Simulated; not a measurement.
## C2H3F3Ge: molecular dynamics (part 1 of 3)

C2H3F3Ge, SMILES C=[CH][Ge]([F])([F])[F], computed with UKS PBE-d4/6-31G*.

The geometry comes from this level: PBE0-D4/def2-TZVP. Figures and captions count atoms from 1; the log counts them from 0 in places.

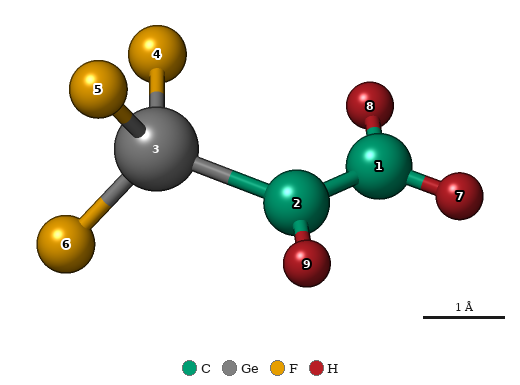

The input geometry (ball-and-stick view, seen at a tilt; atoms are numbered from 1 in the order of the input). Sticks mark near contacts. Bond lengths as drawn: C–C 1.33 Å, C–Ge 1.90 Å, C–H 1.08 to 1.09 Å and F–Ge 1.71 Å.

The input
```yaml
crystal:
  periodic: [false, false, false]
  atoms:
    - {symbol: C, position_ang: [0.265415, -1.514388, 0.415320]}
    - {symbol: C, position_ang: [0.368775, -0.223882, 0.705922]}
    - {symbol: Ge, position_ang: [-0.278102, 1.089295, -0.510918]}
    - {symbol: F, position_ang: [-0.950626, 0.354930, -1.906096]}
    - {symbol: F, position_ang: [0.919581, 2.174620, -1.076475]}
    - {symbol: F, position_ang: [-1.502559, 2.099593, 0.131175]}
    - {symbol: H, position_ang: [0.629283, -2.274925, 1.099329]}
    - {symbol: H, position_ang: [-0.182388, -1.864705, -0.508788]}
    - {symbol: H, position_ang: [0.819022, 0.113161, 1.633632]}
basis:
  gaussian: {orbitals: "6-31G*"}
magnetization: {spin_polarized: true, initial_magnetization: 0}
hamiltonian: {xc: {name: PBE}, dispersion: d4}
md: {timestep: 0.5 fs, n_steps: 50, ensemble: nvt_nose_hoover, temperature: 700, initial_velocities: maxwell_boltzmann, seed: 378}
```

Run on 4 threads of Arm Neoverse V1, 23 GiB of memory available, shared host.

Command:
```bash
dft run in.yaml --threads 4 --pin off --events-out ev --progress --plain --max-ram 10444MiB
```

Log
```
Functional definition: PBE
  name "PBE"
  cite "Perdew, Burke & Ernzerhof, Phys. Rev. Lett. 77, 3865 (1996) doi:10.1103/PhysRevLett.77.3865"
  parent pbe
  parameter kappa = 0.804
  parameter beta = 0.06672455060314922
  exchange = pbe_x(kappa = kappa, mu = beta*pi^2/3)
  correlation = pbe_c(beta = beta)
1201 factors; their error is unknown
mean field evaluation 1: about -66758.5075 eV, gradient 4.9e1 eV
mean field evaluation 2: about -66742.4074 eV, gradient 8.6e1 eV
mean field evaluation 4: about -66767.1479 eV, gradient 4.9e0 eV
mean field evaluation 8: about -66767.2639 eV, gradient 1.5e-1 eV
mean field evaluation 16: about -66767.1998 eV, gradient 2.5e-4 eV
mean field -66767.19981517 eV, -2453.6493367739 hartree, gradient 1.6e-5 eV, S^2 0.000000; 0 other end points of the search recorded, 0 dependent functions left out
the calculation of the forces begins
reference -66767.19985641 eV, -2453.6493382896 hartree; 37, 37 occupied and 79, 79 virtual orbitals, 1201 factors
md step     0: t =     0.00 fs  T =   700.0 K  F+E_penalty+E_count = -66767.38917689 eV  E_kin = 0.633374 eV  conserved = -66766.75580289 eV  (33 SCF iters)
these checks for a lower state are left out or cut short: starts, cluster_reference, orbital_swaps, neighbouring_geometries, increment
1201 factors; their error is unknown
mean field -66767.18481738 eV, -2453.6487856156 hartree, gradient 1.4e-5 eV, S^2 0.000000; 0 other end points of the search recorded, 0 dependent functions left out
the calculation of the forces begins
reference -66767.18485860 eV, -2453.6487871304 hartree; 37, 37 occupied and 79, 79 virtual orbitals, 1201 factors
md step     1: t =     0.50 fs  T =   683.8 K  F+E_penalty+E_count = -66767.37427981 eV  E_kin = 0.618702 eV  conserved = -66766.75557794 eV  (36 SCF iters, 3 dispersion substeps)
[... from here on the SCF iterations and repeated set-up lines of each step are left out, up to the last step ...]
md step     2: t =     1.00 fs  T =   662.0 K  F+E_penalty+E_count = -66767.35427081 eV  E_kin = 0.599021 eV  conserved = -66766.75525086 eV  (35 SCF iters, 3 dispersion substeps)
md step     3: t =     1.50 fs  T =   640.3 K  F+E_penalty+E_count = -66767.33428491 eV  E_kin = 0.579340 eV  conserved = -66766.75494803 eV  (36 SCF iters, 3 dispersion substeps)
md step     4: t =     2.00 fs  T =   623.6 K  F+E_penalty+E_count = -66767.31902910 eV  E_kin = 0.564235 eV  conserved = -66766.75480247 eV  (35 SCF iters, 3 dispersion substeps)
md step     5: t =     2.50 fs  T =   614.4 K  F+E_penalty+E_count = -66767.31076750 eV  E_kin = 0.555905 eV  conserved = -66766.75487857 eV  (33 SCF iters, 3 dispersion substeps)
md step     6: t =     3.00 fs  T =   611.5 K  F+E_penalty+E_count = -66767.30835950 eV  E_kin = 0.553257 eV  conserved = -66766.75512891 eV  (35 SCF iters, 3 dispersion substeps)
md step     7: t =     3.50 fs  T =   610.7 K  F+E_penalty+E_count = -66767.30796403 eV  E_kin = 0.552581 eV  conserved = -66766.75542373 eV  (36 SCF iters, 3 dispersion substeps)
md step     8: t =     4.00 fs  T =   607.2 K  F+E_penalty+E_count = -66767.30498959 eV  E_kin = 0.549420 eV  conserved = -66766.75562843 eV  (36 SCF iters, 3 dispersion substeps)
md step     9: t =     4.50 fs  T =   597.4 K  F+E_penalty+E_count = -66767.29616070 eV  E_kin = 0.540573 eV  conserved = -66766.75566833 eV  (36 SCF iters, 3 dispersion substeps)
md step    10: t =     5.00 fs  T =   580.5 K  F+E_penalty+E_count = -66767.28070884 eV  E_kin = 0.525267 eV  conserved = -66766.75554687 eV  (35 SCF iters, 3 dispersion substeps)
md step    11: t =     5.50 fs  T =   558.3 K  F+E_penalty+E_count = -66767.26038178 eV  E_kin = 0.505193 eV  conserved = -66766.75532234 eV  (36 SCF iters, 3 dispersion substeps)
md step    12: t =     6.00 fs  T =   534.6 K  F+E_penalty+E_count = -66767.23858753 eV  E_kin = 0.483681 eV  conserved = -66766.75507219 eV  (36 SCF iters, 3 dispersion substeps)
md step    13: t =     6.50 fs  T =   513.4 K  F+E_penalty+E_count = -66767.21920606 eV  E_kin = 0.464544 eV  conserved = -66766.75486419 eV  (36 SCF iters, 3 dispersion substeps)
md step    14: t =     7.00 fs  T =   498.4 K  F+E_penalty+E_count = -66767.20550501 eV  E_kin = 0.451004 eV  conserved = -66766.75474466 eV  (36 SCF iters, 3 dispersion substeps)
md step    15: t =     7.50 fs  T =   491.7 K  F+E_penalty+E_count = -66767.19937994 eV  E_kin = 0.444935 eV  conserved = -66766.75473535 eV  (35 SCF iters, 3 dispersion substeps)
md step    16: t =     8.00 fs  T =   493.5 K  F+E_penalty+E_count = -66767.20098579 eV  E_kin = 0.446494 eV  conserved = -66766.75483536 eV  (34 SCF iters, 3 dispersion substeps)
md step    17: t =     8.50 fs  T =   501.9 K  F+E_penalty+E_count = -66767.20874437 eV  E_kin = 0.454126 eV  conserved = -66766.75502311 eV  (36 SCF iters, 3 dispersion substeps)
md step    18: t =     9.00 fs  T =   513.8 K  F+E_penalty+E_count = -66767.21969374 eV  E_kin = 0.464907 eV  conserved = -66766.75525892 eV  (35 SCF iters, 3 dispersion substeps)
md step    19: t =     9.50 fs  T =   525.2 K  F+E_penalty+E_count = -66767.23013754 eV  E_kin = 0.475198 eV  conserved = -66766.75548808 eV  (36 SCF iters, 3 dispersion substeps)
md step    20: t =    10.00 fs  T =   532.2 K  F+E_penalty+E_count = -66767.23652954 eV  E_kin = 0.481514 eV  conserved = -66766.75564788 eV  (36 SCF iters, 3 dispersion substeps)
md step    21: t =    10.50 fs  T =   532.2 K  F+E_penalty+E_count = -66767.23646252 eV  E_kin = 0.481501 eV  conserved = -66766.75568327 eV  (36 SCF iters, 3 dispersion substeps)
md step    22: t =    11.00 fs  T =   524.7 K  F+E_penalty+E_count = -66767.22951487 eV  E_kin = 0.474764 eV  conserved = -66766.75556809 eV  (36 SCF iters, 3 dispersion substeps)
md step    23: t =    11.50 fs  T =   511.9 K  F+E_penalty+E_count = -66767.21760986 eV  E_kin = 0.463197 eV  conserved = -66766.75532954 eV  (36 SCF iters, 3 dispersion substeps)
md step    24: t =    12.00 fs  T =   497.9 K  F+E_penalty+E_count = -66767.20454300 eV  E_kin = 0.450506 eV  conserved = -66766.75505560 eV  (36 SCF iters, 3 dispersion substeps)
md step    25: t =    12.50 fs  T =   487.2 K  F+E_penalty+E_count = -66767.19459888 eV  E_kin = 0.440857 eV  conserved = -66766.75486764 eV  (36 SCF iters, 3 dispersion substeps)
md step    26: t =    13.00 fs  T =   483.0 K  F+E_penalty+E_count = -66767.19069399 eV  E_kin = 0.437071 eV  conserved = -66766.75486073 eV  (36 SCF iters, 3 dispersion substeps)
md step    27: t =    13.50 fs  T =   485.5 K  F+E_penalty+E_count = -66767.19294797 eV  E_kin = 0.439259 eV  conserved = -66766.75504474 eV  (36 SCF iters, 3 dispersion substeps)
md step    28: t =    14.00 fs  T =   491.5 K  F+E_penalty+E_count = -66767.19853831 eV  E_kin = 0.444687 eV  conserved = -66766.75533413 eV  (36 SCF iters, 3 dispersion substeps)
md step    29: t =    14.50 fs  T =   496.2 K  F+E_penalty+E_count = -66767.20298000 eV  E_kin = 0.448998 eV  conserved = -66766.75559929 eV  (36 SCF iters, 3 dispersion substeps)
md step    30: t =    15.00 fs  T =   495.3 K  F+E_penalty+E_count = -66767.20209834 eV  E_kin = 0.448121 eV  conserved = -66766.75573589 eV  (36 SCF iters, 3 dispersion substeps)
md step    31: t =    15.50 fs  T =   486.1 K  F+E_penalty+E_count = -66767.19365340 eV  E_kin = 0.439853 eV  conserved = -66766.75570640 eV  (36 SCF iters, 3 dispersion substeps)
md step    32: t =    16.00 fs  T =   469.1 K  F+E_penalty+E_count = -66767.17796235 eV  E_kin = 0.424478 eV  conserved = -66766.75554004 eV  (35 SCF iters, 3 dispersion substeps)
md step    33: t =    16.50 fs  T =   446.9 K  F+E_penalty+E_count = -66767.15750499 eV  E_kin = 0.404408 eV  conserved = -66766.75530258 eV  (36 SCF iters, 3 dispersion substeps)
md step    34: t =    17.00 fs  T =   423.5 K  F+E_penalty+E_count = -66767.13592871 eV  E_kin = 0.383219 eV  conserved = -66766.75506587 eV  (36 SCF iters, 3 dispersion substeps)
md step    35: t =    17.50 fs  T =   402.9 K  F+E_penalty+E_count = -66767.11692218 eV  E_kin = 0.364541 eV  conserved = -66766.75488756 eV  (36 SCF iters, 3 dispersion substeps)
md step    36: t =    18.00 fs  T =   388.1 K  F+E_penalty+E_count = -66767.10328384 eV  E_kin = 0.351138 eV  conserved = -66766.75480322 eV  (34 SCF iters, 3 dispersion substeps)
md step    37: t =    18.50 fs  T =   380.5 K  F+E_penalty+E_count = -66767.09633269 eV  E_kin = 0.344320 eV  conserved = -66766.75482538 eV  (36 SCF iters, 3 dispersion substeps)
md step    38: t =    19.00 fs  T =   379.9 K  F+E_penalty+E_count = -66767.09569526 eV  E_kin = 0.343725 eV  conserved = -66766.75494503 eV  (33 SCF iters, 3 dispersion substeps)
md step    39: t =    19.50 fs  T =   384.0 K  F+E_penalty+E_count = -66767.09945137 eV  E_kin = 0.347463 eV  conserved = -66766.75513273 eV  (35 SCF iters, 3 dispersion substeps)
md step    40: t =    20.00 fs  T =   389.7 K  F+E_penalty+E_count = -66767.10460846 eV  E_kin = 0.352590 eV  conserved = -66766.75534319 eV  (36 SCF iters, 3 dispersion substeps)
md step    41: t =    20.50 fs  T =   393.3 K  F+E_penalty+E_count = -66767.10784360 eV  E_kin = 0.355841 eV  conserved = -66766.75551831 eV  (36 SCF iters, 3 dispersion substeps)
md step    42: t =    21.00 fs  T =   391.8 K  F+E_penalty+E_count = -66767.10641988 eV  E_kin = 0.354533 eV  conserved = -66766.75560121 eV  (35 SCF iters, 3 dispersion substeps)
md step    43: t =    21.50 fs  T =   384.0 K  F+E_penalty+E_count = -66767.09907716 eV  E_kin = 0.347444 eV  conserved = -66766.75555286 eV  (36 SCF iters, 3 dispersion substeps)
md step    44: t =    22.00 fs  T =   370.6 K  F+E_penalty+E_count = -66767.08661150 eV  E_kin = 0.335362 eV  conserved = -66766.75537607 eV  (36 SCF iters, 3 dispersion substeps)
md step    45: t =    22.50 fs  T =   354.8 K  F+E_penalty+E_count = -66767.07179744 eV  E_kin = 0.321002 eV  conserved = -66766.75512831 eV  (36 SCF iters, 3 dispersion substeps)
md step    46: t =    23.00 fs  T =   340.5 K  F+E_penalty+E_count = -66767.05845874 eV  E_kin = 0.308084 eV  conserved = -66766.75491447 eV  (35 SCF iters, 3 dispersion substeps)
md step    47: t =    23.50 fs  T =   331.3 K  F+E_penalty+E_count = -66767.04986527 eV  E_kin = 0.299773 eV  conserved = -66766.75483962 eV  (35 SCF iters, 3 dispersion substeps)
md step    48: t =    24.00 fs  T =   328.4 K  F+E_penalty+E_count = -66767.04715250 eV  E_kin = 0.297162 eV  conserved = -66766.75494956 eV  (35 SCF iters, 3 dispersion substeps)
md step    49: t =    24.50 fs  T =   330.0 K  F+E_penalty+E_count = -66767.04864576 eV  E_kin = 0.298626 eV  conserved = -66766.75519814 eV  (36 SCF iters, 3 dispersion substeps)
these checks for a lower state are left out or cut short: starts, cluster_reference, orbital_swaps, neighbouring_geometries, increment
1201 factors; their error is unknown
mean field -66766.86332785 eV, -2453.6369710931 hartree, gradient 1.5e-5 eV, S^2 0.000000; 0 other end points of the search recorded, 0 dependent functions left out
the calculation of the forces begins
reference -66766.86336928 eV, -2453.6369726156 hartree; 37, 37 occupied and 79, 79 virtual orbitals, 1201 factors
1201 factors; their error is unknown
mean field evaluation 416: about -66766.7792 eV, gradient 5.7e0 eV
mean field -66766.86332785 eV, -2453.6369710931 hartree, gradient 1.7e-5 eV, S^2 0.000000; 1 other end points of the search recorded, 0 dependent functions left out
the calculation of the forces begins
reference -66766.86336928 eV, -2453.6369726156 hartree; 37, 37 occupied and 79, 79 virtual orbitals, 1201 factors
md step    50: t =    25.00 fs  T =   332.1 K  F+E_penalty+E_count = -66767.05055334 eV  E_kin = 0.300488 eV  conserved = -66766.75547229 eV  (34 SCF iters, 3 dispersion substeps)
```

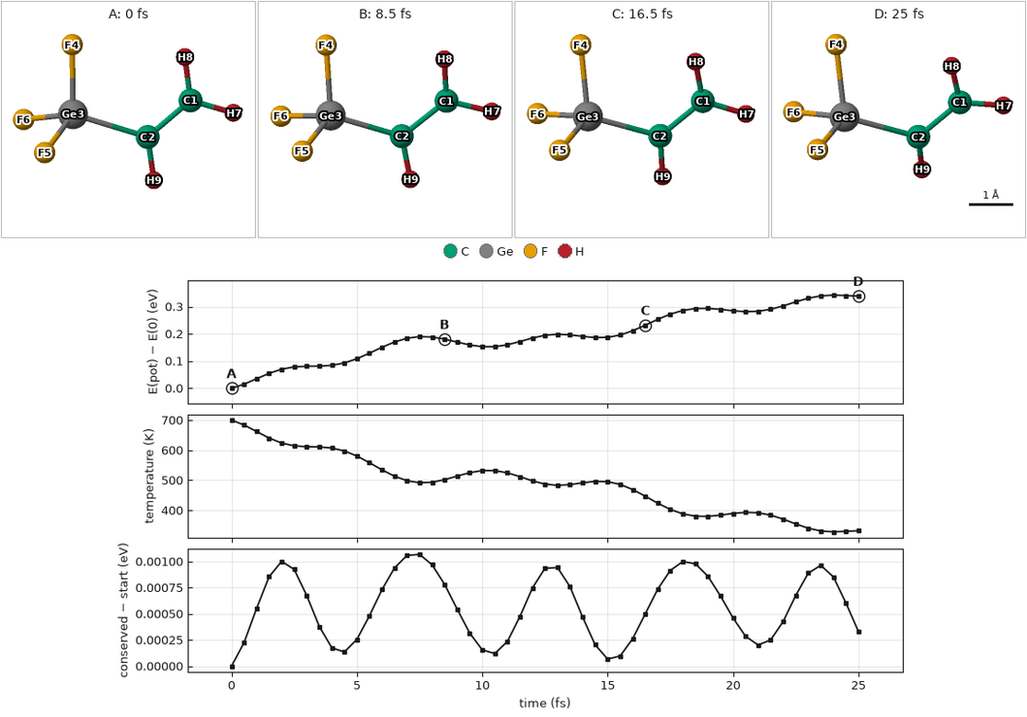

Frames of the molecular dynamics (ball-and-stick, seen at a tilt) above the curves, on which the letters mark them. The trajectory kept here has 51 frames over 25 fs. The temperature starts at 700 K, ranges from 328 to 700 K and averages 409 K over the second half. The potential energy ends 0.339 eV above its first value. The conserved quantity stays within 0.0011 eV. After an unweighted best fit of the last frame on the first, the root-mean-square displacement is 0.27 Å, and H9 has moved furthest (0.44 Å).

```
Total energy: -66767.05059477 eV, -2453.6438530256 hartree
Atom 0 at     0.380296    -1.470504     0.337801 Å, force    -0.255924     0.117234    -0.092827 eV/Å
Atom 1 at     0.223643    -0.249787     0.863329 Å, force    -0.053835     0.420635    -0.470768 eV/Å
Atom 2 at    -0.221025     1.095645    -0.468974 Å, force    -1.613752     0.551332    -0.722371 eV/Å
Atom 3 at    -1.080453     0.482208    -1.880931 Å, force     0.782425    -0.428417     0.266153 eV/Å
Atom 4 at     1.006959     2.105897    -1.233268 Å, force    -0.408448    -0.356226     0.693017 eV/Å
Atom 5 at    -1.645616     2.005454     0.056964 Å, force     0.956565     0.178880     0.280780 eV/Å
Atom 6 at     0.601472    -2.351299     0.909589 Å, force     0.108508    -0.594578     0.704617 eV/Å
Atom 7 at     0.203502    -1.669212    -0.712748 Å, force     0.184692     0.088025    -0.528994 eV/Å
Atom 8 at     0.205178    -0.007028     1.932790 Å, force     0.299769     0.023115    -0.129607 eV/Å
Dipole moment:     0.380217    -0.624945     0.560561 e Å
```

Trajectory as extended XYZ (Å, eV, eV/Å), 49 of the 51 frames kept, from step=0 to step=50
```
9
Properties=species:S:1:pos:R:3:forces:R:3 step=0 time_fs=0.0 energy=-66767.38918 temperature=700.0
C     0.2654   -1.5144    0.4153   -0.0580  -0.5852  -0.1546
C     0.3688   -0.2239    0.7059    0.0495   0.6220   0.1390
Ge   -0.2781    1.0893   -0.5109    0.1729  -0.3026   0.3282
F    -0.9506    0.3549   -1.9061   -0.2915  -0.3990  -0.6093
F     0.9196    2.1746   -1.0765    0.6025   0.4865  -0.2576
F    -1.5026    2.0996    0.1312   -0.5913   0.4491   0.3370
H     0.6293   -2.2749    1.0993    0.1156  -0.3028   0.2122
H    -0.1824   -1.8647   -0.5088   -0.1526  -0.1231  -0.3134
H     0.8190    0.1132    1.6336    0.1529   0.1551   0.3185
9
Properties=species:S:1:pos:R:3:forces:R:3 step=1 time_fs=0.5 energy=-66767.37428 temperature=683.8
C     0.2674   -1.5127    0.4141   -0.1186  -0.2538  -0.3042
C     0.3625   -0.2210    0.7068    0.0816   0.4402   0.1043
Ge   -0.2765    1.0890   -0.5095    0.1416  -0.2574   0.2520
F    -0.9533    0.3590   -1.9043   -0.2849  -0.4182  -0.6220
F     0.9204    2.1727   -1.0799    0.6035   0.4850  -0.2446
F    -1.5045    2.0959    0.1283   -0.6062   0.4832   0.3613
H     0.6236   -2.2714    1.0853    0.2870  -0.5617   0.5399
H    -0.1630   -1.8686   -0.5097   -0.2707  -0.1307  -0.5053
H     0.8146    0.1081    1.6330    0.1665   0.2134   0.4186
9
Properties=species:S:1:pos:R:3:forces:R:3 step=2 time_fs=1.0 energy=-66767.35427 temperature=662.0
C     0.2694   -1.5110    0.4128   -0.1828   0.0452  -0.4575
C     0.3563   -0.2180    0.7077    0.1301   0.2553   0.1020
Ge   -0.2750    1.0887   -0.5080    0.1085  -0.2065   0.1709
F    -0.9561    0.3631   -1.9026   -0.2769  -0.4357  -0.6315
F     0.9213    2.1707   -1.0834    0.6018   0.4810  -0.2302
F    -1.5065    2.0923    0.1254   -0.6182   0.5149   0.3840
H     0.6186   -2.2692    1.0725    0.4374  -0.7884   0.8323
H    -0.1442   -1.8727   -0.5118   -0.3632  -0.1234  -0.6537
H     0.8105    0.1035    1.6334    0.1633   0.2576   0.4838
```
